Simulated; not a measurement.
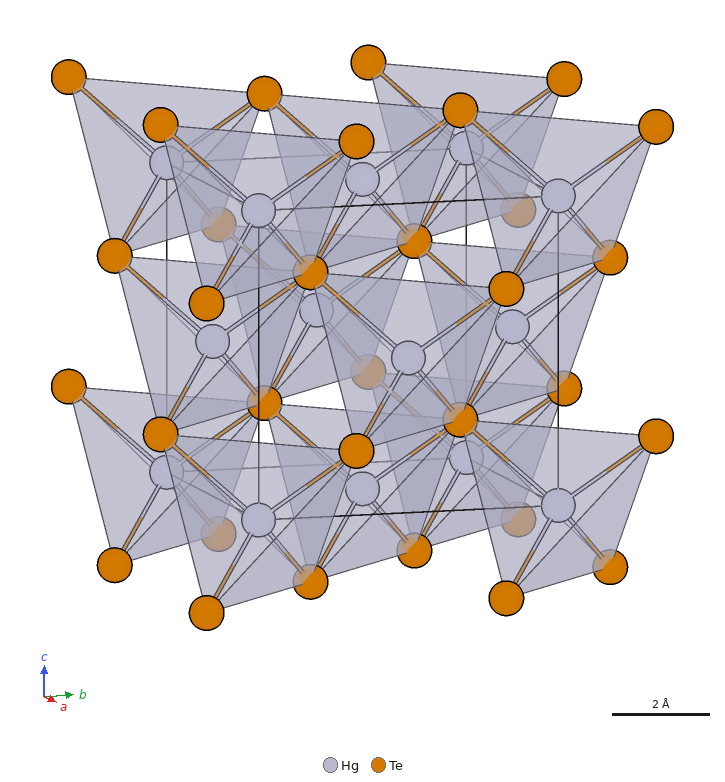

The structure as given in the input (polyhedral view of the cell 4 times as large as that of the calculation, set on its symmetry axes, seen slightly off an axis; polyhedra are completed across the faces of the cell).

Run report: HgTe, geometry relaxation (part 1 of 2)

The run: geometry relaxation of HgTe (F-43m, 2 atoms in the cell). Method and program: DFT PBEsol, scalar-relativistic, plane waves, PAW, no spin polarisation.

The structure derives from an entry of the Crystallography Open Database. It belongs to a series of runs on one base structure; here: relaxed at 2 GPa.

**Input**
```yaml
crystal:
  lattice:
    - [0.0, 3.2552270031, 3.2552270031]
    - [3.2552270031, 0.0, 3.2552270031]
    - [3.2552270031, 3.2552270031, 0.0]
  atoms:
    - { symbol: Hg, position: [0.0, 0.0, 0.0] }
    - { symbol: Te, position: [0.75, 0.75, 0.75] }
basis:
  ecutwfc: 420
kpoints:
  mp_grid: { grid: [12, 12, 12] }
hamiltonian:
  xc: pbesol
scf:
  occupations: { method: fermi_dirac, width: 0.15 }
output:
  forces: true
  stress: true
  eigenvalues: true
  write_density: true
  write_potential: true
  elf: true
  volumetric_format: npy
relax:
  adjacent_minimum: "off"
  f_tol: 0.001
  max_steps: 60
  cell: { stress_tol: 0.02, p_target: 2.0 }
```

Launched with:
```bash
dft run input.yaml --threads 1 --pin off --max-ram 3072MiB --backend cpu --events-out ev --progress --plain --runs-dir out
```

**The program's output**
```
band count auto-derived: 23 (N_el = 36.0; filled up to band 18; 22 by the electrons, moments and atoms)
Engine: dft, aarch64-unknown-linux-gnu
Pseudopotentials: kind: paw
Pseudopotential: Hg, paw, valence charge 20, recommended cutoff 420 eV (normal), Hg.paw
Pseudopotential: Te, paw, valence charge 16, recommended cutoff 420 eV (normal), Te.paw
Functional definition: PBEsol
  exchange = pbesol_x
  correlation = pbesol_c
Crystal: 2 atoms, lattice volume = 68.988 Å³
Basis set: ecut = 420 eV, 1363 PW (Γ), exchange–correlation on 64×64×64 points (8 copies of the dense FFT grid, shifted against one another)
Bands: 23, of which v1, the nominal top of the filled ones, is band 18 counted from 1 (17 counted from 0)
Symmetry: 24 space group operations
Space group: F-43m (ITA 216), of the structure as read, at distance tolerance 4.1e-5 Å
k-points: 72 of 1728 (time reversal used)
Non-local potential: Hg, projectors of the file, l = 0: 3, l = 1: 2, l = 2: 2, l = 3: 1
Non-local potential: Te, projectors of the file, l = 0: 2, l = 1: 2, l = 2: 2, l = 3: 2
PAW form: soft (Blöchl's): semilocal exchange-correlation on the pseudo side does not see the compensation charge
PAW frozen core: Hg, regenerated for the run's functional, and the local potential with it (the file was generated under x = pbe(κ = 0.804, μ = 0.2195149727645171), c = pbe(β = 0.06672455060314922))
PAW frozen core: Te, regenerated for the run's functional, and the local potential with it (the file was generated under x = pbe(κ = 0.804, μ = 0.2195149727645171), c = pbe(β = 0.06672455060314922))
PAW one-centre angular grid: Hg, 590 points (default); XC on 64 Gauss nodes
PAW one-centre angular grid: Te, 590 points (default); XC on 64 Gauss nodes
Initial density: superposition of atomic densities (neutral atoms: chi_scale 0, normalization atom), corrected by the library's trained network
Initial wavefunctions: pseudopotential atomic-orbital guess
Functional: x = pbesol(κ = 0.804, μ = 0.12345679012345678), c = pbesol(β = 0.046)
SCF iter   1: F=—  HF=-20569.819849 eV  |F-HF|=—  |Δ(HF+E_count)|=         —  Δρ=2.75e-3  dr2=8.32e-3  ethr=1.77e-3  ⟨swp⟩=5.8  Hψ=7752  notcnv=0
preconditioner: auto → none  [insulator: Δε(μ)=0.381 eV  Ē_g=11.138 eV  σ=0.150 eV  W_gap=0.55  n_scr=14 (ndim 8)  ℏωp=19.0 eV  f_vac=0.187  D(μ)=0.08/eV (n_scr^D=0)  ε∞_Penn≈3.9]
SCF iter   2: F=—  HF=-20569.817442 eV  |F-HF|=—  |Δ(HF+E_count)|=   2.41e-3  Δρ=8.31e-4  dr2=3.16e-4  ethr=2.31e-5  ⟨swp⟩=2.5  Hψ=3204  notcnv=0
SCF iter   3: F=—  HF=-20569.817682 eV  |F-HF|=—  |Δ(HF+E_count)|=   2.39e-4  Δρ=4.14e-4  dr2=7.52e-5  ethr=8.78e-7  ⟨swp⟩=2.0  Hψ=2204  notcnv=0
SCF iter   4: F=—  HF=-20569.817761 eV  |F-HF|=—  |Δ(HF+E_count)|=   7.92e-5  Δρ=1.67e-4  dr2=2.24e-5  ethr=2.09e-7  ⟨swp⟩=2.0  Hψ=2313  notcnv=0
SCF iter   5: F=—  HF=-20569.817763 eV  |F-HF|=—  |Δ(HF+E_count)|=   1.75e-6  Δρ=2.08e-5  dr2=1.70e-7  ethr=6.23e-8  ⟨swp⟩=2.0  Hψ=2234  notcnv=0
SCF iter   6: F=-20569.817763 eV  HF=-20569.817763 eV  |F-HF|=2.34e-9  |Δ(HF+E_count)|=   4.32e-7  Δρ=3.64e-6  dr2=6.70e-9  ethr=2.78e-10  ⟨swp⟩=11.9  Hψ=12450  notcnv=0
SCF 1 converged in 6 iterations: F = -20569.817763 eV  dr2 = 6.70e-9
  greatest PAW one-centre occupation: 1.000 electrons in one spin orbital (limit 2), on the Hg atom at site 0 (counted from 0), in its partial waves of l = 0
relax step   1: F+E_penalty+E_count = -20569.81776296 eV  Δ(F+E_penalty+E_count) = +0.000e0 eV  max|allowed force component| = 6.592e-17 eV/Å  Δτ_max = 0.0000 Å  P = -0.000 GPa  Ω = 68.988 Å³  (6 SCF iters, dr2 threshold 1.00e-7 eV, accepted)
Crystal: 2 atoms, lattice volume = 64.183 Å³
Basis set: ecut = 420 eV, 1243 PW (Γ), exchange–correlation on 64×64×64 points (8 copies of the dense FFT grid, shifted against one another)
Initial density: handed on by an earlier stage of this run
Initial wavefunctions: those handed on with the density
iter 1 solved again at ethr=1.34e-5 eV; its pass at ethr=3.10e-3 eV (dr2=4.83e-3 eV) is discarded
SCF iter   1: F=—  HF=-20569.769526 eV  |F-HF|=—  |Δ(HF+E_count)|=         —  Δρ=2.53e-3  dr2=5.57e-3  ethr=1.34e-5  ⟨swp⟩=2.0  Hψ=9835  notcnv=0
preconditioner: auto → none  [insulator: Δε(μ)=0.469 eV  Ē_g=11.480 eV  σ=0.150 eV  W_gap=0.65  n_scr=14 (ndim 8)  ℏωp=19.7 eV  f_vac=0.159  D(μ)=0.06/eV (n_scr^D=0)  ε∞_Penn≈3.9]
SCF iter   2: F=—  HF=-20569.768133 eV  |F-HF|=—  |Δ(HF+E_count)|=   1.39e-3  Δρ=1.09e-3  dr2=7.86e-4  ethr=1.34e-5  ⟨swp⟩=2.0  Hψ=2234  notcnv=0
SCF iter   3: F=—  HF=-20569.767923 eV  |F-HF|=—  |Δ(HF+E_count)|=   2.10e-4  Δρ=4.19e-4  dr2=7.05e-5  ethr=2.18e-6  ⟨swp⟩=2.0  Hψ=2231  notcnv=0
SCF iter   4: F=—  HF=-20569.767943 eV  |F-HF|=—  |Δ(HF+E_count)|=   2.01e-5  Δρ=5.74e-5  dr2=1.51e-6  ethr=1.96e-7  ⟨swp⟩=3.0  Hψ=3188  notcnv=0
SCF iter   5: F=-20569.767943 eV  HF=-20569.767943 eV  |F-HF|=5.16e-9  |Δ(HF+E_count)|=   3.53e-7  Δρ=9.58e-6  dr2=4.74e-8  ethr=5.56e-10  ⟨swp⟩=11.9  Hψ=12886  notcnv=0
SCF 2 converged in 5 iterations: F = -20569.767943 eV  dr2 = 4.74e-8
relax step   2: F+E_penalty+E_count = -20569.76794260 eV  Δ(F+E_penalty+E_count) = +4.982e-2 eV  max|allowed force component| = 2.660e-17 eV/Å  Δτ_max = 0.0000 Å  P = +3.647 GPa  Ω = 64.183 Å³  energy of the carried Pulay correction = +9.413e-4 eV  (5 SCF iters, dr2 threshold 2.00e-7 eV, accepted)
Crystal: 2 atoms, lattice volume = 66.268 Å³
Basis set: ecut = 420 eV, 1291 PW (Γ), exchange–correlation on 64×64×64 points (8 copies of the dense FFT grid, shifted against one another)
iter 1 solved again at ethr=3.16e-6 eV; its pass at ethr=3.10e-3 eV (dr2=1.14e-3 eV) is discarded
SCF iter   1: F=—  HF=-20569.803418 eV  |F-HF|=—  |Δ(HF+E_count)|=         —  Δρ=1.16e-3  dr2=1.26e-3  ethr=3.16e-6  ⟨swp⟩=1.7  Hψ=9633  notcnv=0
preconditioner: auto → none  [insulator: Δε(μ)=0.430 eV  Ē_g=11.372 eV  σ=0.150 eV  W_gap=0.61  n_scr=14 (ndim 8)  ℏωp=19.4 eV  f_vac=0.170  D(μ)=0.07/eV (n_scr^D=0)  ε∞_Penn≈3.9]
SCF iter   2: F=—  HF=-20569.803113 eV  |F-HF|=—  |Δ(HF+E_count)|=   3.05e-4  Δρ=5.36e-4  dr2=1.94e-4  ethr=3.16e-6  ⟨swp⟩=2.0  Hψ=2234  notcnv=0
SCF iter   3: F=—  HF=-20569.803057 eV  |F-HF|=—  |Δ(HF+E_count)|=   5.58e-5  Δρ=1.92e-4  dr2=1.61e-5  ethr=5.40e-7  ⟨swp⟩=2.0  Hψ=2231  notcnv=0
SCF iter   4: F=-20569.803060 eV  HF=-20569.803060 eV  |F-HF|=1.20e-7  |Δ(HF+E_count)|=   3.13e-6  Δρ=1.72e-5  dr2=1.09e-7  ethr=5.56e-10  ⟨swp⟩=10.0  Hψ=13230  notcnv=0
SCF 3 converged in 4 iterations: F = -20569.803060 eV  dr2 = 1.09e-7
relax step   3: F+E_penalty+E_count = -20569.80306039 eV  Δ(F+E_penalty+E_count) = -3.512e-2 eV  max|allowed force component| = 2.949e-17 eV/Å  Δτ_max = 0.0000 Å  P = +1.870 GPa  Ω = 66.268 Å³  energy of the carried Pulay correction = +5.247e-4 eV  (4 SCF iters, dr2 threshold 2.00e-7 eV, accepted)
Crystal: 2 atoms, lattice volume = 66.110 Å³
iter 1 solved again at ethr=9.11e-9 eV; its pass at ethr=3.10e-3 eV (dr2=3.28e-6 eV) is discarded
SCF iter   1: F=—  HF=-20569.801196 eV  |F-HF|=—  |Δ(HF+E_count)|=         —  Δρ=8.34e-5  dr2=6.46e-6  ethr=9.11e-9  ⟨swp⟩=3.0  Hψ=9348  notcnv=0
preconditioner: auto → none  [insulator: Δε(μ)=0.434 eV  Ē_g=11.363 eV  σ=0.150 eV  W_gap=0.61  n_scr=14 (ndim 8)  ℏωp=19.4 eV  f_vac=0.170  D(μ)=0.07/eV (n_scr^D=0)  ε∞_Penn≈3.9]
SCF iter   2: F=—  HF=-20569.801194 eV  |F-HF|=—  |Δ(HF+E_count)|=   2.04e-6  Δρ=3.62e-5  dr2=9.64e-7  ethr=9.11e-9  ⟨swp⟩=2.0  Hψ=2886  notcnv=0
SCF iter   3: F=—  HF=-20569.801194 eV  |F-HF|=—  |Δ(HF+E_count)|=   3.14e-7  Δρ=1.02e-5  dr2=4.63e-8  ethr=2.68e-9  ⟨swp⟩=2.0  Hψ=2233  notcnv=0
SCF iter   4: F=-20569.801194 eV  HF=-20569.801194 eV  |F-HF|=9.82e-11  |Δ(HF+E_count)|=   1.28e-8  Δρ=1.01e-6  dr2=3.62e-10  ethr=1.18e-10  ⟨swp⟩=8.7  Hψ=10163  notcnv=0
SCF 4 converged in 4 iterations: F = -20569.801194 eV  dr2 = 3.62e-10
relax step   4: F+E_penalty+E_count = -20569.80119393 eV  Δ(F+E_penalty+E_count) = +1.866e-3 eV  max|allowed force component| = 2.197e-17 eV/Å  Δτ_max = 0.0000 Å  P = +1.993 GPa  Ω = 66.110 Å³  energy of the carried Pulay correction = +5.557e-4 eV  (4 SCF iters, dr2 threshold 4.25e-8 eV, accepted)
Initial wavefunctions: pseudopotential atomic-orbital guess (no wavefunctions were taken with the density)
iter 1 solved again at ethr=1.18e-7 eV; its pass at ethr=3.10e-3 eV (dr2=4.25e-5 eV) is discarded
SCF iter   1: F=—  HF=-20569.800605 eV  |F-HF|=—  |Δ(HF+E_count)|=         —  Δρ=7.36e-5  dr2=6.14e-7  ethr=1.18e-7  ⟨swp⟩=4.0  Hψ=12175  notcnv=0
preconditioner: auto → none  [insulator: Δε(μ)=0.434 eV  Ē_g=11.364 eV  σ=0.150 eV  W_gap=0.61  n_scr=14 (ndim 8)  ℏωp=19.4 eV  f_vac=0.170  D(μ)=0.07/eV (n_scr^D=0)  ε∞_Penn≈3.9]
SCF iter   2: F=—  HF=-20569.800605 eV  |F-HF|=—  |Δ(HF+E_count)|=   4.95e-7  Δρ=3.37e-5  dr2=1.23e-7  ethr=1.71e-9  ⟨swp⟩=2.0  Hψ=2879  notcnv=0
SCF iter   3: F=—  HF=-20569.800605 eV  |F-HF|=—  |Δ(HF+E_count)|=   1.22e-7  Δρ=8.59e-6  dr2=2.53e-8  ethr=3.43e-10  ⟨swp⟩=2.0  Hψ=2204  notcnv=0
SCF iter   4: F=—  HF=-20569.800605 eV  |F-HF|=—  |Δ(HF+E_count)|=  2.07e-10  Δρ=2.14e-6  dr2=1.30e-9  ethr=7.04e-11  ⟨swp⟩=2.0  Hψ=2885  notcnv=0
SCF iter   5: F=—  HF=-20569.800605 eV  |F-HF|=—  |Δ(HF+E_count)|=  5.28e-10  Δρ=6.62e-7  dr2=7.09e-11  ethr=3.62e-12  ⟨swp⟩=2.0  Hψ=2235  notcnv=0
SCF iter   6: F=-20569.800605 eV  HF=-20569.800605 eV  |F-HF|=3.64e-12  |Δ(HF+E_count)|=  1.02e-10  Δρ=8.99e-8  dr2=1.42e-12  ethr=1.00e-12  ⟨swp⟩=5.1  Hψ=7891  notcnv=0
SCF 5 converged in 6 iterations: F = -20569.800605 eV  dr2 = 1.42e-12
relax step   5: F+E_penalty+E_count = -20569.80060521 eV  Δ(F+E_penalty+E_count) = +5.887e-4 eV  max|allowed force component| = 2.429e-17 eV/Å  Δτ_max = 0.0000 Å  P = +1.995 GPa  Ω = 66.110 Å³  stress off target by 5.10e-3 GPa  SCF on the basis re-selected at this cell (its energy is not comparable with the rows above)  (6 SCF iters)
```

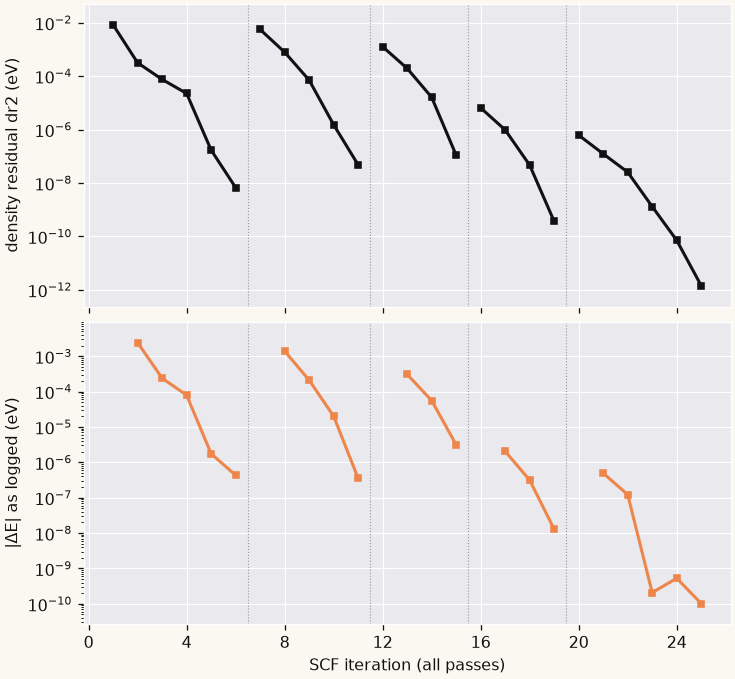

Convergence of the self-consistent field: density residual dr2 and size of the energy change against the SCF iteration. The dotted lines part the SCF passes of the relaxation: geometry steps, rejected trials and re-solves on a re-selected basis. The 5 passes take 4 to 6 iterations each, 25 in all.

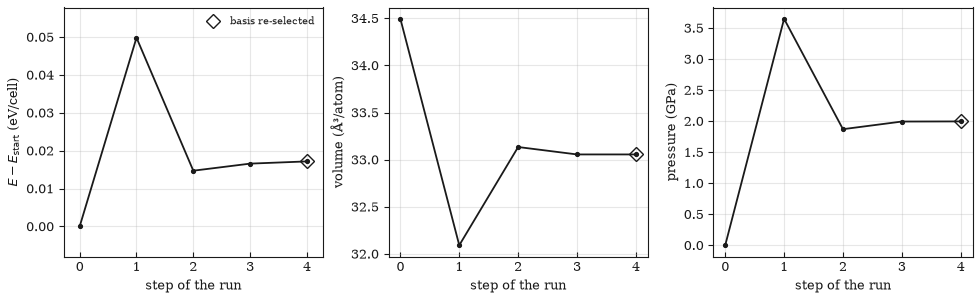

Progress of the relaxation, step by step (the first geometry is step 0 here and step 1 in the log).

The PBEsol cell relaxation behind this (2 atoms in its input) took 66 s (wall time) on one thread of Arm Neoverse V1, with a peak memory of 0.43 GiB. The host was shared with other jobs. The program was a development build.
